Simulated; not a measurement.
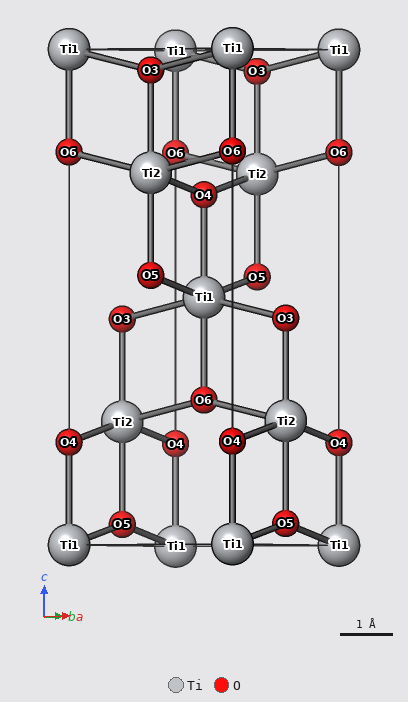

The input geometry (ball-and-stick view of the cell 2 times as large as that of the calculation, set on its symmetry axes, seen at an oblique angle; atoms are numbered from 1 in the order of the input). An atom can appear more than once, as a periodic image. Near neighbours in the periodic cell (some may lie outside the picture): Ti has 6 O at 1.94 to 1.99 Å; O has 3 Ti at 1.94 to 1.99 Å.

**Run report: TiO2, geometry relaxation (part 1 of 2)**

TiO2 (6 atoms in the cell), computed with DFT PBEsol, scalar-relativistic, plane waves, PAW, no spin polarisation.

The structure derives from a Materials Project entry. Figures and captions count atoms from 1; the log counts them from 0 in places.

## The program's output
```
Engine: dft, aarch64-unknown-linux-gnu
Pseudopotentials: kind: paw
Pseudopotential: Ti, paw, valence charge 12, recommended cutoff 420 eV (normal), Ti.paw
Pseudopotential: O, paw, valence charge 6, recommended cutoff 420 eV (normal), O.paw
Functional definition: PBEsol
  exchange = pbesol_x
  correlation = pbesol_c
Crystal: 6 atoms, lattice volume = 68.784 Å³
Basis set: ecut = 420 eV, 1333 PW (Γ), exchange–correlation on 80×80×80 points (8 copies of the dense FFT grid, shifted against one another)
Bands: 30, of which v1, the nominal top of the filled ones, is band 24 counted from 1 (23 counted from 0)
Symmetry: 16 space group operations
Space group: I41/amd (ITA 141), of the structure as read, at distance tolerance 4.1e-5 Å
k-points: 102 of 1000
Non-local potential: Ti, projectors of the file, l = 0: 3, l = 1: 2, l = 2: 3, l = 3: 1
Non-local potential: O, projectors of the file, l = 0: 2, l = 1: 2, l = 2: 1
PAW form: soft (Blöchl's): semilocal exchange-correlation on the pseudo side does not see the compensation charge
PAW frozen core: Ti, regenerated for the run's functional, and the local potential with it (the file was generated under x = pbe(κ = 0.804, μ = 0.2195149727645171), c = pbe(β = 0.06672455060314922))
PAW frozen core: O, regenerated for the run's functional, and the local potential with it (the file was generated under x = pbe(κ = 0.804, μ = 0.2195149727645171), c = pbe(β = 0.06672455060314922))
PAW one-centre angular grid: Ti, 590 points (default); XC on 64 Gauss nodes
PAW one-centre angular grid: O, 110 points (default); XC on 64 Gauss nodes
Initial density: superposition of atomic densities (neutral atoms: chi_scale 0, normalization atom), corrected by the library's trained network
Initial wavefunctions: pseudopotential atomic-orbital guess
Functional: x = pbesol(κ = 0.804, μ = 0.12345679012345678), c = pbesol(β = 0.046)
SCF iter   1: F=—  HF=-7199.757742 eV  |F-HF|=—  |Δ(HF+E_count)|=         —  Δρ=1.63e-2  dr2=1.42e-1  ethr=1.77e-3  ⟨swp⟩=5.5  Hψ=12786  notcnv=0
preconditioner: auto → none  [insulator: Δε(μ)=1.952 eV  Ē_g=9.506 eV  σ=0.020 eV  W_gap=1.00  n_scr=14 (ndim 8)  ℏωp=25.3 eV  f_vac=0.104  D(μ)=0.00/eV (n_scr^D=0)  ε∞_Penn≈8.1]
SCF iter   2: F=—  HF=-7199.765148 eV  |F-HF|=—  |Δ(HF+E_count)|=   7.41e-3  Δρ=1.74e-2  dr2=2.06e-1  ethr=2.95e-4  ⟨swp⟩=2.0  Hψ=5930  notcnv=0  defer=169
SCF iter   3: F=—  HF=-7199.725618 eV  |F-HF|=—  |Δ(HF+E_count)|=   3.95e-2  Δρ=2.13e-3  dr2=1.60e-3  ethr=2.95e-4  ⟨swp⟩=2.0  Hψ=4561  notcnv=0  defer=169
SCF iter   4: F=—  HF=-7199.725669 eV  |F-HF|=—  |Δ(HF+E_count)|=   5.11e-5  Δρ=6.79e-4  dr2=9.44e-5  ethr=3.33e-6  ⟨swp⟩=2.0  Hψ=5771  notcnv=0  defer=169
SCF iter   5: F=—  HF=-7199.725737 eV  |F-HF|=—  |Δ(HF+E_count)|=   6.80e-5  Δρ=1.96e-4  dr2=2.76e-5  ethr=1.97e-7  ⟨swp⟩=2.6  Hψ=5195  notcnv=0  defer=169
SCF iter   6: F=—  HF=-7199.725731 eV  |F-HF|=—  |Δ(HF+E_count)|=   6.31e-6  Δρ=2.44e-5  dr2=2.40e-7  ethr=5.76e-8  ⟨swp⟩=2.3  Hψ=4532  notcnv=0  defer=169
SCF iter   7: F=-7199.725731 eV  HF=-7199.725731 eV  |F-HF|=8.18e-10  |Δ(HF+E_count)|=   5.52e-8  Δρ=2.22e-6  dr2=1.34e-9  ethr=2.08e-10  ⟨swp⟩=12.2  Hψ=20792  notcnv=0
SCF 1 converged in 7 iterations: F = -7199.725731 eV  dr2 = 1.34e-9
  greatest PAW one-centre occupation: 0.999 electrons in one spin orbital (limit 2), on the Ti atom at site 1 (counted from 0), in its partial waves of l = 0
relax step   1: F+E_penalty+E_count = -7199.72573121 eV  Δ(F+E_penalty+E_count) = +0.000e0 eV  max|allowed force component| = 5.912e-2 eV/Å  Δτ_max = 0.0000 Å  P = -2.715 GPa  Ω = 68.784 Å³  (7 SCF iters, dr2 threshold 1.00e-7 eV, accepted)
Crystal: 6 atoms, lattice volume = 68.173 Å³
Basis set: ecut = 420 eV, 1317 PW (Γ), exchange–correlation on 80×80×80 points (8 copies of the dense FFT grid, shifted against one another)
Initial density: handed on by an earlier stage of this run
Initial wavefunctions: those handed on with the density
iter 1 solved again at ethr=3.36e-6 eV; its pass at ethr=3.10e-3 eV (dr2=1.61e-3 eV) is discarded
SCF iter   1: F=—  HF=-7199.735448 eV  |F-HF|=—  |Δ(HF+E_count)|=         —  Δρ=1.49e-3  dr2=1.32e-3  ethr=3.36e-6  ⟨swp⟩=2.0  Hψ=17091  notcnv=0
preconditioner: auto → none  [insulator: Δε(μ)=2.130 eV  Ē_g=9.652 eV  σ=0.020 eV  W_gap=1.00  n_scr=14 (ndim 8)  ℏωp=25.4 eV  f_vac=0.095  D(μ)=0.00/eV (n_scr^D=0)  ε∞_Penn≈7.9]
SCF iter   2: F=—  HF=-7199.735342 eV  |F-HF|=—  |Δ(HF+E_count)|=   1.06e-4  Δρ=1.38e-3  dr2=1.27e-3  ethr=2.76e-6  ⟨swp⟩=2.0  Hψ=5304  notcnv=0
SCF iter   3: F=—  HF=-7199.735137 eV  |F-HF|=—  |Δ(HF+E_count)|=   2.06e-4  Δρ=4.40e-4  dr2=1.34e-4  ethr=2.65e-6  ⟨swp⟩=2.0  Hψ=4904  notcnv=0
SCF iter   4: F=—  HF=-7199.735091 eV  |F-HF|=—  |Δ(HF+E_count)|=   4.55e-5  Δρ=1.18e-4  dr2=8.59e-6  ethr=2.79e-7  ⟨swp⟩=2.0  Hψ=4005  notcnv=0
SCF iter   5: F=-7199.735094 eV  HF=-7199.735094 eV  |F-HF|=1.01e-7  |Δ(HF+E_count)|=   2.93e-6  Δρ=2.35e-5  dr2=2.02e-7  ethr=1.25e-9  ⟨swp⟩=7.1  Hψ=21149  notcnv=0
SCF 2 converged in 5 iterations: F = -7199.735094 eV  dr2 = 2.02e-7
relax step   2: F+E_penalty+E_count = -7199.73509417 eV  Δ(F+E_penalty+E_count) = -9.363e-3 eV  max|allowed force component| = 1.667e-2 eV/Å  Δτ_max = 0.0013 Å  P = -0.794 GPa  Ω = 68.173 Å³  energy of the carried Pulay correction = +2.779e-3 eV  (5 SCF iters, dr2 threshold 6.00e-7 eV, accepted)
Crystal: 6 atoms, lattice volume = 67.917 Å³
Basis set: ecut = 420 eV, 1315 PW (Γ), exchange–correlation on 80×80×80 points (8 copies of the dense FFT grid, shifted against one another)
iter 1 solved again at ethr=5.76e-7 eV; its pass at ethr=3.10e-3 eV (dr2=2.76e-4 eV) is discarded
SCF iter   1: F=—  HF=-7199.736968 eV  |F-HF|=—  |Δ(HF+E_count)|=         —  Δρ=6.11e-4  dr2=2.26e-4  ethr=5.76e-7  ⟨swp⟩=2.1  Hψ=17194  notcnv=0
preconditioner: auto → none  [insulator: Δε(μ)=2.129 eV  Ē_g=9.673 eV  σ=0.020 eV  W_gap=1.00  n_scr=14 (ndim 8)  ℏωp=25.5 eV  f_vac=0.096  D(μ)=0.00/eV (n_scr^D=0)  ε∞_Penn≈7.9]
SCF iter   2: F=—  HF=-7199.736921 eV  |F-HF|=—  |Δ(HF+E_count)|=   4.72e-5  Δρ=5.61e-4  dr2=2.05e-4  ethr=4.70e-7  ⟨swp⟩=2.0  Hψ=4692  notcnv=0
SCF iter   3: F=—  HF=-7199.736889 eV  |F-HF|=—  |Δ(HF+E_count)|=   3.19e-5  Δρ=1.93e-4  dr2=2.58e-5  ethr=4.27e-7  ⟨swp⟩=2.1  Hψ=4299  notcnv=0
SCF iter   4: F=—  HF=-7199.736887 eV  |F-HF|=—  |Δ(HF+E_count)|=   2.35e-6  Δρ=5.46e-5  dr2=1.83e-6  ethr=5.37e-8  ⟨swp⟩=2.1  Hψ=3987  notcnv=0
SCF iter   5: F=-7199.736887 eV  HF=-7199.736887 eV  |F-HF|=3.62e-8  |Δ(HF+E_count)|=   6.78e-7  Δρ=9.22e-6  dr2=3.45e-8  ethr=1.25e-9  ⟨swp⟩=10.0  Hψ=21724  notcnv=0
SCF 3 converged in 5 iterations: F = -7199.736887 eV  dr2 = 3.45e-8
relax step   3: F+E_penalty+E_count = -7199.73688749 eV  Δ(F+E_penalty+E_count) = -1.793e-3 eV  max|allowed force component| = 9.244e-4 eV/Å  Δτ_max = 0.0009 Å  P = +0.019 GPa  Ω = 67.917 Å³  energy of the carried Pulay correction = +3.952e-3 eV  (5 SCF iters, dr2 threshold 6.00e-7 eV, accepted)
Initial wavefunctions: pseudopotential atomic-orbital guess (no wavefunctions were taken with the density)
iter 1 solved again at ethr=1.03e-8 eV; its pass at ethr=3.10e-3 eV (dr2=4.93e-6 eV) is discarded
SCF iter   1: F=—  HF=-7199.733312 eV  |F-HF|=—  |Δ(HF+E_count)|=         —  Δρ=1.12e-4  dr2=1.41e-6  ethr=1.03e-8  ⟨swp⟩=3.8  Hψ=21775  notcnv=0
preconditioner: auto → none  [insulator: Δε(μ)=2.126 eV  Ē_g=9.671 eV  σ=0.020 eV  W_gap=1.00  n_scr=14 (ndim 8)  ℏωp=25.5 eV  f_vac=0.097  D(μ)=0.00/eV (n_scr^D=0)  ε∞_Penn≈7.9]
SCF iter   2: F=—  HF=-7199.733283 eV  |F-HF|=—  |Δ(HF+E_count)|=   2.92e-5  Δρ=5.94e-5  dr2=1.27e-6  ethr=2.93e-9  ⟨swp⟩=2.0  Hψ=4692  notcnv=0
SCF iter   3: F=—  HF=-7199.733283 eV  |F-HF|=—  |Δ(HF+E_count)|=   2.29e-7  Δρ=4.84e-5  dr2=9.81e-7  ethr=2.65e-9  ⟨swp⟩=2.0  Hψ=4683  notcnv=0
SCF iter   4: F=—  HF=-7199.733283 eV  |F-HF|=—  |Δ(HF+E_count)|=   5.47e-8  Δρ=6.33e-6  dr2=6.95e-9  ethr=2.04e-9  ⟨swp⟩=2.0  Hψ=4183  notcnv=0
SCF iter   5: F=—  HF=-7199.733283 eV  |F-HF|=—  |Δ(HF+E_count)|=   9.64e-9  Δρ=1.29e-6  dr2=2.89e-10  ethr=1.45e-11  ⟨swp⟩=2.0  Hψ=4908  notcnv=0
SCF iter   6: F=—  HF=-7199.733283 eV  |F-HF|=—  |Δ(HF+E_count)|=  3.51e-10  Δρ=6.93e-7  dr2=1.96e-10  ethr=1.00e-12  ⟨swp⟩=6.1  Hψ=14254  notcnv=0
SCF iter   7: F=-7199.733283 eV  HF=-7199.733283 eV  |F-HF|=2.27e-11  |Δ(HF+E_count)|=  3.46e-11  Δρ=2.50e-7  dr2=2.50e-11  ethr=1.00e-12  ⟨swp⟩=5.0  Hψ=13582  notcnv=0
SCF 4 converged in 7 iterations: F = -7199.733283 eV  dr2 = 2.50e-11
relax step   4: F+E_penalty+E_count = -7199.73328285 eV  Δ(F+E_penalty+E_count) = +3.605e-3 eV  max|allowed force component| = 7.339e-4 eV/Å  Δτ_max = 0.0000 Å  P = -0.083 GPa  Ω = 67.917 Å³  stress off target by 1.36e-1 GPa  SCF on the basis re-selected at this cell (its energy is not comparable with the rows above)  (7 SCF iters)
basis re-selected at this cell: Δ(F+E_penalty+E_count) = +3.605e-3 eV, ΔP = -0.102 GPa vs the last step (what re-selecting the basis moved, of the pressure what is left beyond the Pulay correction that the steps carried, after the strain that the cell walked since its last selection, with what the two solves' SCF thresholds leave and, on support functions, any second-order correction that the steps lacked; it is no measure of the basis error at this ecutwfc). This SCF's stress stands 1.36e-1 GPa from its target on what of the cell is left free (relax.cell.stress_tol is 5.00e-2 GPa) and its largest allowed force component is 7.34e-4 eV/Å (relax.f_tol is 5.00e-3 eV/Å): not within both, so this SCF does not close the relaxation
Crystal: 6 atoms, lattice volume = 67.882 Å³
iter 1 solved again at ethr=8.40e-9 eV; its pass at ethr=3.10e-3 eV (dr2=4.03e-6 eV) is discarded
SCF iter   1: F=—  HF=-7199.733490 eV  |F-HF|=—  |Δ(HF+E_count)|=         —  Δρ=8.15e-5  dr2=3.23e-6  ethr=8.40e-9  ⟨swp⟩=2.4  Hψ=17153  notcnv=0
preconditioner: auto → none  [insulator: Δε(μ)=2.126 eV  Ē_g=9.674 eV  σ=0.020 eV  W_gap=1.00  n_scr=14 (ndim 8)  ℏωp=25.5 eV  f_vac=0.097  D(μ)=0.00/eV (n_scr^D=0)  ε∞_Penn≈7.9]
SCF iter   2: F=—  HF=-7199.733461 eV  |F-HF|=—  |Δ(HF+E_count)|=   2.93e-5  Δρ=7.06e-5  dr2=3.06e-6  ethr=6.72e-9  ⟨swp⟩=2.0  Hψ=4692  notcnv=0
SCF iter   3: F=—  HF=-7199.733460 eV  |F-HF|=—  |Δ(HF+E_count)|=   4.47e-7  Δρ=2.90e-5  dr2=4.69e-7  ethr=6.37e-9  ⟨swp⟩=2.0  Hψ=4272  notcnv=0
SCF iter   4: F=-7199.733460 eV  HF=-7199.733460 eV  |F-HF|=2.10e-9  |Δ(HF+E_count)|=   2.01e-8  Δρ=9.91e-6  dr2=4.23e-8  ethr=9.68e-11  ⟨swp⟩=6.8  Hψ=18813  notcnv=0
SCF 5 converged in 4 iterations: F = -7199.733460 eV  dr2 = 4.23e-8
relax step   5: F+E_penalty+E_count = -7199.73346035 eV  Δ(F+E_penalty+E_count) = -1.775e-4 eV  max|allowed force component| = 1.318e-3 eV/Å  Δτ_max = 0.0005 Å  P = +0.010 GPa  Ω = 67.882 Å³  energy of the carried Pulay correction = +1.595e-4 eV  (4 SCF iters, dr2 threshold 4.64e-8 eV, accepted)
iter 1 solved again at ethr=7.56e-9 eV; its pass at ethr=3.10e-3 eV (dr2=3.63e-6 eV) is discarded
SCF iter   1: F=—  HF=-7199.733333 eV  |F-HF|=—  |Δ(HF+E_count)|=         —  Δρ=1.10e-5  dr2=4.45e-8  ethr=7.56e-9  ⟨swp⟩=4.0  Hψ=22294  notcnv=0
preconditioner: auto → none  [insulator: Δε(μ)=2.125 eV  Ē_g=9.673 eV  σ=0.020 eV  W_gap=1.00  n_scr=14 (ndim 8)  ℏωp=25.5 eV  f_vac=0.097  D(μ)=0.00/eV (n_scr^D=0)  ε∞_Penn≈7.9]
SCF iter   2: F=—  HF=-7199.733304 eV  |F-HF|=—  |Δ(HF+E_count)|=   2.93e-5  Δρ=9.43e-6  dr2=4.53e-8  ethr=9.28e-11  ⟨swp⟩=2.3  Hψ=5538  notcnv=0
SCF iter   3: F=—  HF=-7199.733304 eV  |F-HF|=—  |Δ(HF+E_count)|=   1.76e-9  Δρ=5.55e-6  dr2=1.83e-8  ethr=9.28e-11  ⟨swp⟩=2.1  Hψ=4794  notcnv=0
SCF iter   4: F=—  HF=-7199.733304 eV  |F-HF|=—  |Δ(HF+E_count)|=  1.26e-10  Δρ=2.45e-6  dr2=3.60e-9  ethr=3.82e-11  ⟨swp⟩=2.0  Hψ=3333  notcnv=0
SCF iter   5: F=—  HF=-7199.733304 eV  |F-HF|=—  |Δ(HF+E_count)|=  5.28e-11  Δρ=6.12e-7  dr2=2.34e-10  ethr=7.49e-12  ⟨swp⟩=2.2  Hψ=3877  notcnv=0
SCF iter   6: F=-7199.733304 eV  HF=-7199.733304 eV  |F-HF|=1.82e-12  |Δ(HF+E_count)|=  5.46e-12  Δρ=8.72e-8  dr2=2.53e-12  ethr=1.00e-12  ⟨swp⟩=4.7  Hψ=14285  notcnv=0
SCF 6 converged in 6 iterations: F = -7199.733304 eV  dr2 = 2.53e-12
relax step   6: F+E_penalty+E_count = -7199.73330359 eV  Δ(F+E_penalty+E_count) = +1.568e-4 eV  max|allowed force component| = 1.345e-3 eV/Å  Δτ_max = 0.0000 Å  P = +0.008 GPa  Ω = 67.882 Å³  stress off target by 3.22e-2 GPa  SCF on the basis re-selected at this cell (its energy is not comparable with the rows above)  (6 SCF iters)
```

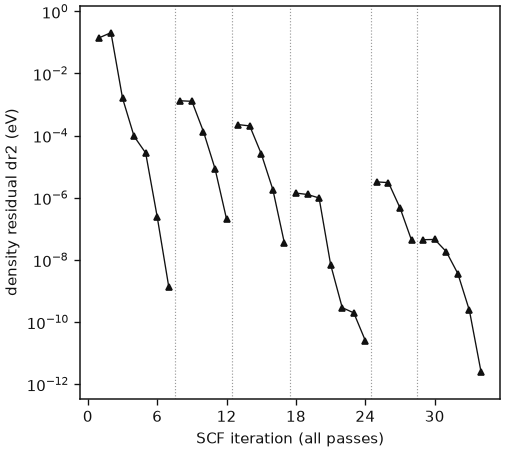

Convergence of the self-consistent field: density residual dr2 against the SCF iteration. The dotted lines part the SCF passes of the relaxation: geometry steps, rejected trials and re-solves on a re-selected basis. The 6 passes take 4 to 7 iterations each, 34 in all.

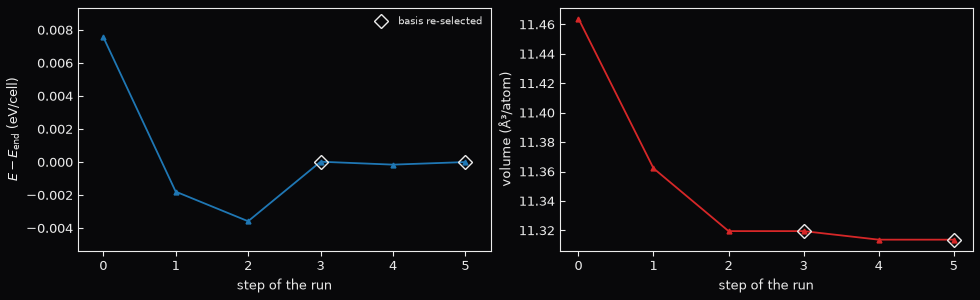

Progress of the relaxation, step by step (the first geometry is step 0 here and step 1 in the log).

The PBEsol cell relaxation behind this (6 atoms in its input) took 9.8 s of wall time on 8 threads of Arm Neoverse V2, with a peak memory of 0.49 GiB. The command was `dft run input.yaml --threads 8 --pin off --max-ram 16384MiB --backend cpu --events-out ev --progress --plain --runs-dir out`. The host was shared, so the time is rough. The program was a development build.
